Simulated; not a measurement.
# CH₃BrClSi radical: a short trajectory

Aim: follow CH₃BrClSi radical for 20 steps with a Nosé-Hoover thermostat (1500 K) and see how far bonds stretch and how energy moves between motion and potential.

Computed with an electronic-structure code, Gaussian basis. Level: BLYP/6-31G* with D3(BJ) dispersion.

1 further run of the same task is left out (for a known fault of the program). Runs told in other sessions of the task aren't counted.

### Step 1. Structure used throughout

An earlier PBE0-D4 in a triple-zeta def2 set relaxation fixed the geometry.

SMILES `C[Si](Cl)Br`, 7 atoms, charge 0, spin multiplicity 2.

Atoms are counted from 1 here; the program's logs count them from 0.

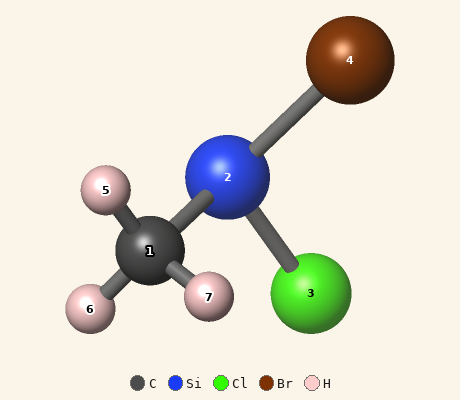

The structure; carbon dark grey, silicon blue, chlorine green, bromine brown, hydrogen pink; atoms are numbered from 1 in the order of the file.

### Step 2. The run

in.yaml reads:

```yaml
crystal:
  periodic: [false, false, false]
  atoms:
    - {symbol: C, position_ang: [-0.113707, 0.871005, -0.079311]}
    - {symbol: Si, position_ang: [-0.332521, -0.897058, 0.471474]}
    - {symbol: Cl, position_ang: [1.376048, -1.511179, 1.440762]}
    - {symbol: Br, position_ang: [-0.669264, -2.190989, -1.308323]}
    - {symbol: H, position_ang: [-1.007627, 1.212959, -0.603589]}
    - {symbol: H, position_ang: [0.064175, 1.510521, 0.787398]}
    - {symbol: H, position_ang: [0.743995, 0.936843, -0.754011]}
basis:
  gaussian: {orbitals: "6-31G*"}
magnetization: {spin_polarized: false, initial_magnetization: 1}
hamiltonian: {xc: {name: BLYP}, dispersion: d3bj}
md: {timestep: 2 fs, n_steps: 20, ensemble: nvt_nose_hoover, temperature: 1500, initial_velocities: maxwell_boltzmann, seed: 240}
```

On the command line:

```bash
dft run in.yaml --threads 4 --pin off --events-out ev --progress --plain --max-ram 10444MiB
```

Log (excerpt; [...] marks lines left out):

```text
Functional definition: BLYP
  name "BLYP"
  cite "Becke, Phys. Rev. A 38, 3098 (1988) doi:10.1103/PhysRevA.38.3098"
  cite "Lee, Yang & Parr, Phys. Rev. B 37, 785 (1988) doi:10.1103/PhysRevB.37.785"
[...]
1082 factors; their error is unknown
[...]
mean field -91524.85915265 eV, -3363.4765360821 hartree, gradient 6.0e-5 eV, S^2 0.750000; 0 other end points of the search recorded, 0 dependent functions left out
[...]
reference -91524.85945156 eV, -3363.4765470671 hartree; 38, 37 occupied and 56, 57 virtual orbitals, 1082 factors
md step     0: t =     0.00 fs  T =  1500.0 K  F+E_penalty+E_count = -91525.33461801 eV  E_kin = 0.969450 eV  conserved = -91524.36516801 eV  (34 SCF iters)
[...]
md step     5: t =    10.00 fs  T =  1103.8 K  F+E_penalty+E_count = -91525.03871971 eV  E_kin = 0.713393 eV  conserved = -91524.32681615 eV  (28 SCF iters, 5 dispersion substeps)
[...]
md step    10: t =    20.00 fs  T =   919.7 K  F+E_penalty+E_count = -91524.85321862 eV  E_kin = 0.594390 eV  conserved = -91524.26534145 eV  (28 SCF iters, 5 dispersion substeps)
[...]
md step    15: t =    30.00 fs  T =   945.1 K  F+E_penalty+E_count = -91524.83199003 eV  E_kin = 0.610795 eV  conserved = -91524.23797878 eV  (30 SCF iters, 5 dispersion substeps)
[...]
md step    19: t =    38.00 fs  T =   995.0 K  F+E_penalty+E_count = -91524.92323775 eV  E_kin = 0.643044 eV  conserved = -91524.30858124 eV  (29 SCF iters, 5 dispersion substeps)
[...]
md step    20: t =    40.00 fs  T =   908.0 K  F+E_penalty+E_count = -91524.82104703 eV  E_kin = 0.586808 eV  conserved = -91524.26579651 eV  (36 SCF iters, 5 dispersion substeps)
Total energy: -91524.82135020 eV, -3363.4751468678 hartree
Atom 0 at    -0.049277     1.094204     0.062683 Å, force    -2.907082    -1.055209    -3.482733 eV/Å
Atom 1 at    -0.438658    -0.697817     0.485108 Å, force     0.606540    -1.671668    -0.414048 eV/Å
Atom 2 at     1.311920    -1.580660     1.351494 Å, force    -0.236600     0.440075     0.313729 eV/Å
Atom 3 at    -0.612667    -2.272234    -1.300203 Å, force    -0.306761     0.821977     0.318776 eV/Å
Atom 4 at    -0.487778     1.668716     0.796268 Å, force    -0.780941     1.639531     2.317937 eV/Å
Atom 5 at     0.969675     1.275912    -0.061245 Å, force     2.017693     0.463346    -0.428541 eV/Å
Atom 6 at    -0.722997     1.388705    -0.881297 Å, force     1.607152    -0.638051     1.374881 eV/Å
Dipole moment:    -0.187055     0.696811     0.078616 e Å
```

Run time: 11 s. Hardware: 4 threads of AMD EPYC 9R45, shared host.

### Step 3. Frames and traces

Step by step, with energies from the first frame:

| time (fs) | T (K) | potential (meV) | conserved (meV) | Si2–Br4 (Å) |
| --- | --- | --- | --- | --- |
| 0.0 | 1500 | 0.0 | 0.00 | 2.226 |
| 2.0 | 1165 | 302.1 | 85.80 | 2.207 |
| 4.0 | 997 | 403.9 | 78.88 | 2.190 |
| 6.0 | 1201 | 233.0 | 39.50 | 2.174 |
| 8.0 | 1017 | 390.0 | 76.82 | 2.162 |
| 10.0 | 1104 | 295.9 | 38.35 | 2.152 |
| 12.0 | 1107 | 314.3 | 58.06 | 2.147 |
| 14.0 | 825 | 516.6 | 77.24 | 2.145 |
| 16.0 | 913 | 444.2 | 60.87 | 2.148 |
| 18.0 | 902 | 429.5 | 37.75 | 2.154 |
| 20.0 | 920 | 481.4 | 99.83 | 2.165 |
| 22.0 | 1114 | 299.8 | 42.32 | 2.179 |
| 24.0 | 905 | 472.7 | 77.97 | 2.197 |
| 26.0 | 984 | 422.0 | 76.49 | 2.217 |
| 28.0 | 1094 | 312.6 | 35.79 | 2.240 |
| 30.0 | 945 | 502.6 | 127.19 | 2.265 |
| 32.0 | 1135 | 275.7 | 19.97 | 2.290 |
| 34.0 | 1010 | 419.4 | 80.41 | 2.316 |
| 36.0 | 967 | 444.5 | 75.03 | 2.341 |
| 38.0 | 995 | 411.4 | 56.59 | 2.365 |
| 40.0 | 908 | 513.6 | 99.37 | 2.387 |

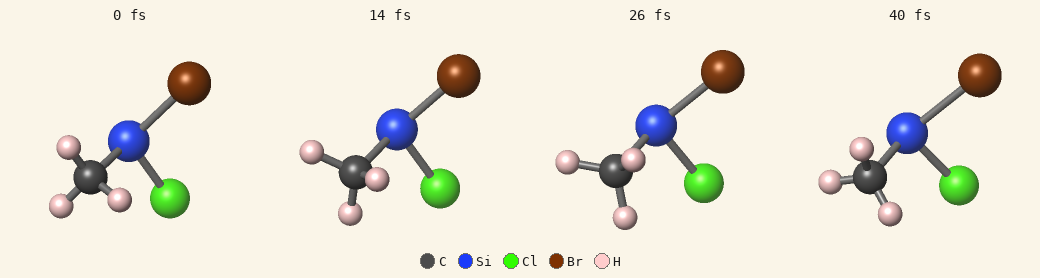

Four frames; sticks are those of the first frame.

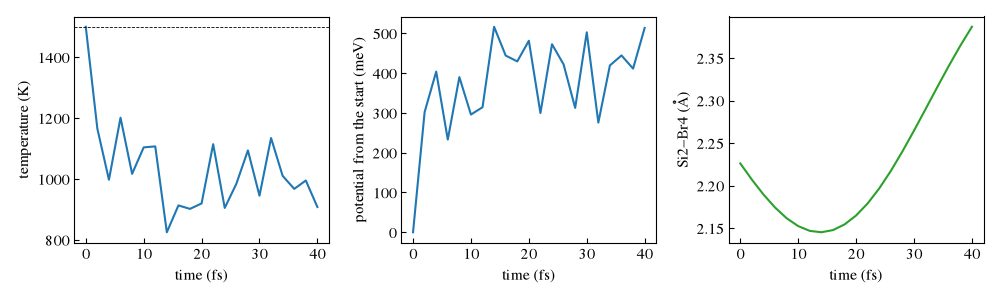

Temperature (the set value dashed), potential energy and the bond that swings most.

Positions (Å) and forces (eV/Å) at 40.0 fs:

```xyz
7

C    -0.049    1.094    0.063   -2.907   -1.055   -3.483
Si   -0.439   -0.698    0.485    0.607   -1.672   -0.414
Cl    1.312   -1.581    1.351   -0.237    0.440    0.314
Br   -0.613   -2.272   -1.300   -0.307    0.822    0.319
H    -0.488    1.669    0.796   -0.781    1.640    2.318
H     0.970    1.276   -0.061    2.018    0.463   -0.429
H    -0.723    1.389   -0.881    1.607   -0.638    1.375
```

### Step 4. Outcome

```
                              quantity                           value
                                length              20 steps of 2.0 fs
     temperature, first and last frame                     1500, 908 K
              temperature, second half  mean 998 K, from 905 to 1135 K
                swing of the potential                         517 meV
largest change of the conserved energy                      127.19 meV
                      range of Si2–Br4                2.145 to 2.387 Å
```

What this shows: The temperature starts at 1500 K and ranges from 825 to 1500 K; in so small a system it swings widely. The conserved energy moves by 127.19 meV, 24.6 % of the potential's swing: the step is long for the fastest motion. Si2–Br4 swings most, by 0.24 Å; no bond breaks. A run of 40 fs gives no averages.
